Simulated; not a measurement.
# Run report: Ru$_{11}$HN, geometry relaxation (part 1 of 3)

- system: Ru$_{11}$HN (slab, 13 atoms in the cell)
- method: DFT PBE+D3(BJ), scalar-relativistic, plane waves, PAW, no spin polarisation

The structure derives from an entry of the Crystallography Open Database. The input holds or restrains some coordinates. Forces given for the steps count only the free coordinates. Figures and captions count atoms from 1; the log counts them from 0 in places.

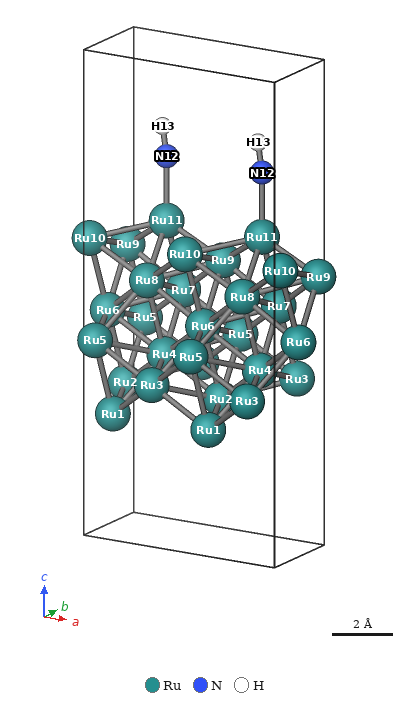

*The starting structure (ball-and-stick view of the 2 × 1 repeat of the cell, with the vacuum cut short, seen slightly off an axis; atoms are numbered from 1 in the order of the input). An atom can appear more than once, as a periodic image.*

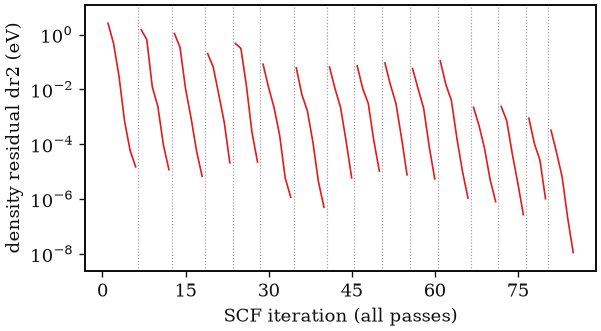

*Convergence of the self-consistent field: density residual dr2 against the SCF iteration. The dotted lines part the SCF passes of the relaxation: geometry steps, rejected trials and re-solves on a re-selected basis.*

The 16 passes take 4 to 6 iterations each, 85 in all.

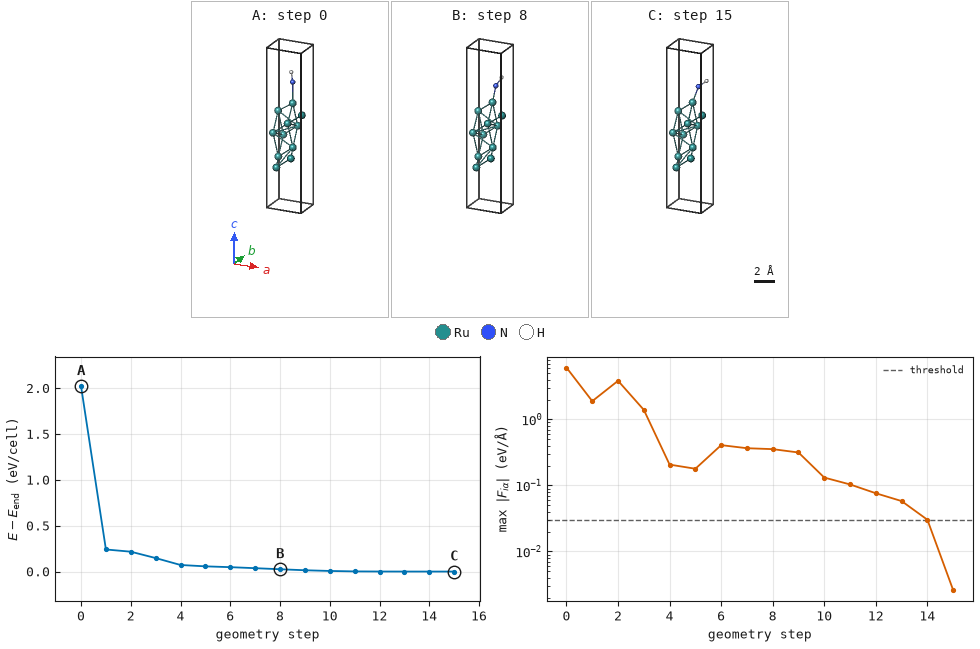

*Frames of the restrained relaxation (ball-and-stick view of the cell of the calculation, with the vacuum cut short, seen slightly off an axis) above the curves, on which the letters mark them (the first geometry is step 0 here and step 1 in the log).*

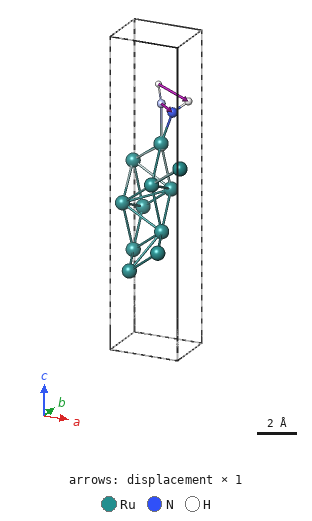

*Start (faint) and end (solid) with the displacements as pink arrows, at true length (ball-and-stick view of the cell of the calculation, with the vacuum cut short, seen slightly off an axis).*

The largest move is that of H13, 1.79 Å. Largest moves by element: H 1.79 Å, N 0.75 Å, Ru 0.07 Å. The cell stays as it was. Among the contacts that change: Ru11–N12 2.180 → 1.742 Å, Ru9–Ru11 2.617 → 2.688 Å, Ru8–Ru11 2.512 → 2.578 Å, Ru10–Ru11 2.600 → 2.663 Å. Among the angles that change: Ru11–N12–H13 168.7° → 145.7°. Over 15 geometry steps the energy falls by 2.022 eV per cell of the calculation. The largest force component goes from 6.1 to 0.0026 eV/Å. (Atoms are counted from 1 in the order of the input.)

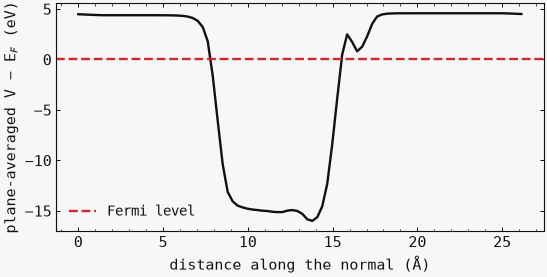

*Plane average of the electrostatic potential energy of an electron across the cell, from the Fermi level.*

The vacuum level lies 4.58 eV above the Fermi level on the upper side and 4.38 eV on the lower.

The input and output of the run follow.

Input file:
```yaml
crystal:
  lattice:
    - [4.6723712117, 0.0, 0.0]
    - [-2.3361856059, 4.4739755844, 0.0]
    - [0.0, 0.0, 26.4302140877]
  atoms:
    - { symbol: Ru, position: [0.2348617103, 0.1363900872, 0.3216016326] }
    - { symbol: Ru, position: [0.1288063944, 0.5909461221, 0.3459306603] }
    - { symbol: Ru, position: [0.6894177452, 0.045502157, 0.3702596878] }
    - { symbol: Ru, position: [0.5833624293, 0.5000581919, 0.3945887154] }
    - { symbol: Ru, position: [0.1439737801, 0.9546142268, 0.4189177431] }
    - { symbol: Ru, position: [0.0378775243, 0.4079042769, 0.442678778] }
    - { symbol: Ru, position: [0.5938157908, 0.8613294989, 0.4669531151] }
    - { symbol: Ru, position: [0.4961306053, 0.319204879, 0.4925367275] }
    - { symbol: Ru, position: [0.0569579829, 0.7707405098, 0.5168841232] }
    - { symbol: Ru, position: [0.9451285016, 0.2239158318, 0.538135529] }
    - { symbol: Ru, position: [0.5129894468, 0.6814668603, 0.5590926731] }
    - { symbol: "N", position: [0.5129894468, 0.6814668603, 0.641574033] }
    - { symbol: H, position: [0.4704721056, 0.6820349021, 0.6794095191] }
basis:
  ecutwfc: 420
kpoints:
  mp_grid: { grid: [7, 7, 1] }
hamiltonian:
  xc: pbe
  dispersion: d3bj
scf:
  occupations: { method: gaussian, width: 0.1 }
output:
  forces: true
  eigenvalues: true
relax:
  adjacent_minimum: "off"
  f_tol: 0.03
  max_steps: 70
  constraints: [{ sites: [0, 1, 2, 3, 4] }]
efield:
  axis: 3
  dipole_correction: true
```

Launched with:
```bash
dft run input.yaml --threads 4 --pin off --max-ram 10240MiB --backend cpu --events-out ev --progress --plain --runs-dir out
```

The program's output:
```
Engine: dft, x86_64-unknown-linux-gnu
Pseudopotentials: kind: paw
Pseudopotential: Ru, paw, valence charge 16, recommended cutoff 420 eV (normal), Ru.paw
Pseudopotential: N, paw, valence charge 5, recommended cutoff 420 eV (normal), N.paw
Pseudopotential: H, paw, valence charge 1, recommended cutoff 420 eV (normal), H.paw
Functional definition: PBE
  parameter kappa = 0.804
  parameter beta = 0.06672455060314922
  exchange = pbe_x(kappa = kappa, mu = beta*pi^2/3)
  correlation = pbe_c(beta = beta)
Crystal: 13 atoms, lattice volume = 552.499 Å³
Basis set: ecut = 420 eV, 10797 PW (Γ), exchange–correlation on 64×72×360 points (8 copies of the dense FFT grid, shifted against one another)
Bands: 110, of which v1, the nominal top of the filled ones, is band 91 counted from 1 (90 counted from 0)
Symmetry: 1 space group operations
Space group: P1 (ITA 1), of the structure as read, at distance tolerance 8.2e-5 Å
k-points: 25 of 49 (time reversal used)
Non-local potential: Ru, projectors of the file, l = 0: 3, l = 1: 2, l = 2: 2, l = 3: 1
Non-local potential: N, projectors of the file, l = 0: 2, l = 1: 2, l = 2: 1
Non-local potential: H, projectors of the file, l = 0: 2, l = 1: 1
PAW form: soft (Blöchl's): semilocal exchange-correlation on the pseudo side does not see the compensation charge
PAW one-centre angular grid: Ru, 590 points (default); XC on 64 Gauss nodes
PAW one-centre angular grid: N, 110 points (default); XC on 64 Gauss nodes
PAW one-centre angular grid: H, 110 points (default); XC on 64 Gauss nodes
Initial density: superposition of atomic densities (neutral atoms: chi_scale 0, normalization atom), corrected by the library's trained network
Initial wavefunctions: pseudopotential atomic-orbital guess
Functional: x = pbe(κ = 0.804, μ = 0.2195149727645171), c = pbe(β = 0.06672455060314922)
SCF iter   1: F=—  HF=-65059.991318 eV  |F-HF|=—  |Δ(HF+E_count)|=         —  Δρ=9.77e-3  dr2=2.59e0  ethr=1.77e-3  p=-0.131 e·Å  D=-4.28e-2 V/Å  ΔV_dip=1.13 eV  dr2_dipole=5.12e-1  V_vac-E_F(+/−)=5.18/4.05 eV  ⟨swp⟩=7.9  Hψ=11791  notcnv=0
efield: sawtooth ramp at fractional position 0.9505 (placed from the atoms, in the widest stretch of the axis that holds none; the zero of the levels goes with the place), width 0.1000; the density the first Hamiltonian is built on has a dipole p = -0.131 e·Å; the dipole correction subtracts the counter field D = -4.28e-2 V/Å, which shifts the + side's vacuum level by +1.13 eV against the − side's; the planar-averaged density in the ramp window peaks in size at 1.9e-5 e/Å³
preconditioner: auto → LDOS  [metal: Δε(μ)=0.012 eV  Ē_g=4.500 eV  σ=0.100 eV  W_gap=0.07  n_scr=108 (ndim 8)  ℏωp=15.3 eV  f_vac=0.627  D(μ)=12.53/eV (n_scr^D=86)  β→1.0]
SCF iter   2: F=—  HF=-65059.969974 eV  |F-HF|=—  |Δ(HF+E_count)|=   2.13e-2  Δρ=5.77e-3  dr2=4.80e-1  ethr=1.43e-3  p=-0.071 e·Å  D=-2.33e-2 V/Å  ΔV_dip=0.62 eV  dr2_dipole=1.86e-3  V_vac-E_F(+/−)=4.94/4.33 eV  ⟨swp⟩=1.0  Hψ=3178  notcnv=0  defer=52
SCF iter   3: F=—  HF=-65059.957811 eV  |F-HF|=—  |Δ(HF+E_count)|=   1.22e-2  Δρ=1.50e-3  dr2=2.92e-2  ethr=2.64e-4  p=-0.064 e·Å  D=-2.08e-2 V/Å  ΔV_dip=0.55 eV  dr2_dipole=1.60e-4  V_vac-E_F(+/−)=4.89/4.34 eV  ⟨swp⟩=1.9  Hψ=2732  notcnv=0  defer=124
SCF iter   4: F=—  HF=-65059.956483 eV  |F-HF|=—  |Δ(HF+E_count)|=   1.33e-3  Δρ=2.61e-4  dr2=6.76e-4  ethr=1.60e-5  p=-0.062 e·Å  D=-2.02e-2 V/Å  ΔV_dip=0.53 eV  dr2_dipole=5.38e-5  V_vac-E_F(+/−)=4.89/4.35 eV  ⟨swp⟩=2.0  Hψ=3661  notcnv=0  defer=124
SCF iter   5: F=—  HF=-65059.956258 eV  |F-HF|=—  |Δ(HF+E_count)|=   2.25e-4  Δρ=8.60e-5  dr2=5.77e-5  ethr=3.72e-7  p=-0.060 e·Å  D=-1.97e-2 V/Å  ΔV_dip=0.52 eV  dr2_dipole=1.00e-7  V_vac-E_F(+/−)=4.88/4.36 eV  ⟨swp⟩=2.0  Hψ=3966  notcnv=0  defer=48
SCF iter   6: F=-65059.956275 eV  HF=-65059.956281 eV  |F-HF|=5.93e-6  |Δ(HF+E_count)|=   2.33e-5  Δρ=3.49e-5  dr2=1.49e-5  ethr=1.24e-8  p=-0.060 e·Å  D=-1.96e-2 V/Å  ΔV_dip=0.52 eV  dr2_dipole=5.73e-8  V_vac-E_F(+/−)=4.88/4.36 eV  ⟨swp⟩=13.8  Hψ=13908  notcnv=0
WARN: dispersion: an atom stands within reach of a switch of its C6 between two reference coordination numbers of its element: through that C6 alone, e_disp changes by 0.025 eV or more while the distances to its neighbours run over a stretch of 0.05 Å that contains this geometry (sites counted from 0 in the run's list of atoms or, in a supercell that it derives, in that cell's: here a list of 13) — site 0 (Ru): coordination number 5.503 (about 5.27 to 5.73 with every neighbour 0.05 Å farther or nearer), switch near 5.374 between the references 8.889 (weight 1.00) and 1.858 (weight 0.00), e_disp changing by some 0.16 eV. This is how the published method behaves, and the energy and the forces stay consistent. Where you compare this geometry's total energy with another's, compare their components.e_disp too, and, where the geometries are yours to choose, keep both on one side of the switch, which a site's coordination number tells: a relaxation that ends in reach of it can search the other side under relax.adjacent_minimum: search, except where no move that the cell, the constraints and the symmetry allow carries the atom there
SCF 1 converged in 6 iterations: F = -65059.956275 eV  dr2 = 1.49e-5
  greatest PAW one-centre occupation: 0.999 electrons in one spin orbital (limit 2), on the Ru atom at site 0 (counted from 0), in its partial waves of l = 0
relax step   1: F+E_penalty+E_count = -65059.95627516 eV  Δ(F+E_penalty+E_count) = +0.000e0 eV  max|allowed force component| = 6.102e0 eV/Å  Δτ_max = 0.0000 Å  (6 SCF iters, dr2 threshold 2.25e-5 eV, accepted)
Initial density: handed on by an earlier stage of this run
Initial wavefunctions: those handed on with the density
iter 1 solved again at ethr=8.23e-4 eV; its pass at ethr=3.10e-3 eV (dr2=1.50e0 eV) is discarded
SCF iter   1: F=—  HF=-65061.907195 eV  |F-HF|=—  |Δ(HF+E_count)|=         —  Δρ=1.30e-2  dr2=1.49e0  ethr=8.23e-4  p=-0.060 e·Å  D=-1.96e-2 V/Å  ΔV_dip=0.52 eV  dr2_dipole=5.31e-1  V_vac-E_F(+/−)=4.86/4.34 eV  ⟨swp⟩=1.2  Hψ=10445  notcnv=0  defer=230
efield: sawtooth ramp at fractional position 0.9505 (handed on by an earlier solve), width 0.1000; the density the first Hamiltonian is built on has a dipole p = -0.060 e·Å; the dipole correction subtracts the counter field D = -1.96e-2 V/Å, which shifts the + side's vacuum level by +0.52 eV against the − side's; the planar-averaged density in the ramp window peaks in size at 7.6e-7 e/Å³
preconditioner: auto → LDOS  [metal: Δε(μ)=0.014 eV  Ē_g=4.610 eV  σ=0.100 eV  W_gap=0.08  n_scr=108 (ndim 8)  ℏωp=15.3 eV  f_vac=0.627  D(μ)=13.70/eV (n_scr^D=94)  β→1.0]
SCF iter   2: F=—  HF=-65061.808084 eV  |F-HF|=—  |Δ(HF+E_count)|=   9.91e-2  Δρ=6.50e-3  dr2=6.63e-1  ethr=8.17e-4  p=0.127 e·Å  D=4.17e-2 V/Å  ΔV_dip=-1.10 eV  dr2_dipole=1.92e-1  V_vac-E_F(+/−)=3.31/4.42 eV  ⟨swp⟩=3.4  Hψ=6870  notcnv=0  defer=225
SCF iter   3: F=—  HF=-65061.740253 eV  |F-HF|=—  |Δ(HF+E_count)|=   6.78e-2  Δρ=1.25e-3  dr2=1.23e-2  ethr=3.64e-4  p=0.051 e·Å  D=1.67e-2 V/Å  ΔV_dip=-0.44 eV  dr2_dipole=5.34e-4  V_vac-E_F(+/−)=3.96/4.40 eV  ⟨swp⟩=2.0  Hψ=4506  notcnv=0  defer=221
SCF iter   4: F=—  HF=-65061.738122 eV  |F-HF|=—  |Δ(HF+E_count)|=   2.13e-3  Δρ=4.87e-4  dr2=2.40e-3  ethr=6.74e-6  p=0.051 e·Å  D=1.66e-2 V/Å  ΔV_dip=-0.44 eV  dr2_dipole=7.56e-6  V_vac-E_F(+/−)=3.97/4.40 eV  ⟨swp⟩=3.0  Hψ=5440  notcnv=0  defer=220
SCF iter   5: F=—  HF=-65061.737627 eV  |F-HF|=—  |Δ(HF+E_count)|=   4.94e-4  Δρ=1.22e-4  dr2=9.54e-5  ethr=1.32e-6  p=0.050 e·Å  D=1.65e-2 V/Å  ΔV_dip=-0.44 eV  dr2_dipole=5.61e-6  V_vac-E_F(+/−)=3.97/4.41 eV  ⟨swp⟩=2.5  Hψ=4592  notcnv=0  defer=220
SCF iter   6: F=-65061.737638 eV  HF=-65061.737637 eV  |F-HF|=1.40e-6  |Δ(HF+E_count)|=   9.64e-6  Δρ=3.66e-5  dr2=1.18e-5  ethr=5.24e-8  p=0.050 e·Å  D=1.64e-2 V/Å  ΔV_dip=-0.43 eV  dr2_dipole=4.99e-7  V_vac-E_F(+/−)=3.97/4.41 eV  ⟨swp⟩=15.0  Hψ=13471  notcnv=0
WARN: dispersion: an atom stands within reach of a switch of its C6 between two reference coordination numbers of its element: through that C6 alone, e_disp changes by 0.025 eV or more while the distances to its neighbours run over a stretch of 0.05 Å that contains this geometry (sites counted from 0 in the run's list of atoms or, in a supercell that it derives, in that cell's: here a list of 13) — site 0 (Ru): coordination number 5.500 (about 5.27 to 5.73 with every neighbour 0.05 Å farther or nearer), switch near 5.374 between the references 8.889 (weight 1.00) and 1.858 (weight 0.00), e_disp changing by some 0.16 eV. This is how the published method behaves, and the energy and the forces stay consistent. Where you compare this geometry's total energy with another's, compare their components.e_disp too, and, where the geometries are yours to choose, keep both on one side of the switch, which a site's coordination number tells: a relaxation that ends in reach of it can search the other side under relax.adjacent_minimum: search, except where no move that the cell, the constraints and the symmetry allow carries the atom there
SCF 2 converged in 6 iterations: F = -65061.737638 eV  dr2 = 1.18e-5
relax step   2: F+E_penalty+E_count = -65061.73763849 eV  Δ(F+E_penalty+E_count) = -1.781e0 eV  max|allowed force component| = 1.895e0 eV/Å  Δτ_max = 0.1922 Å  (6 SCF iters, dr2 threshold 1.00e-4 eV, accepted)
[... from here on the SCF iterations and repeated set-up lines of each step are left out, up to the last step ...]
SCF 3 converged in 6 iterations: F = -65061.761767 eV  dr2 = 6.75e-6
relax step   3: F+E_penalty+E_count = -65061.76176668 eV  Δ(F+E_penalty+E_count) = -2.413e-2 eV  max|allowed force component| = 3.855e0 eV/Å  Δτ_max = 0.1948 Å  (6 SCF iters, dr2 threshold 1.00e-4 eV, accepted)
SCF 4 converged in 5 iterations: F = -65061.831301 eV  dr2 = 2.09e-5
relax step   4: F+E_penalty+E_count = -65061.83130065 eV  Δ(F+E_penalty+E_count) = -6.953e-2 eV  max|allowed force component| = 1.398e0 eV/Å  Δτ_max = 0.1950 Å  (5 SCF iters, dr2 threshold 1.00e-4 eV, accepted)
SCF 5 converged in 5 iterations: F = -65061.906812 eV  dr2 = 2.24e-5
relax step   5: F+E_penalty+E_count = -65061.90681168 eV  Δ(F+E_penalty+E_count) = -7.551e-2 eV  max|allowed force component| = 2.071e-1 eV/Å  Δτ_max = 0.2000 Å  (5 SCF iters, dr2 threshold 1.00e-4 eV, accepted)
SCF 6 converged in 6 iterations: F = -65061.921618 eV  dr2 = 1.16e-6
relax step   6: F+E_penalty+E_count = -65061.92161844 eV  Δ(F+E_penalty+E_count) = -1.481e-2 eV  max|allowed force component| = 1.793e-1 eV/Å  Δτ_max = 0.2000 Å  (6 SCF iters, dr2 threshold 2.68e-6 eV, accepted)
SCF 7 converged in 6 iterations: F = -65061.930615 eV  dr2 = 5.01e-7
```

Cost: a run of the PBE+D3(BJ) relaxation behind this (13 atoms in its input) took 3.4 min of wall time on 4 threads of AMD EPYC 9R45 (Zen 5), with a peak memory of 2.2 GiB. The host was shared, so the time is rough. The program was a development build.
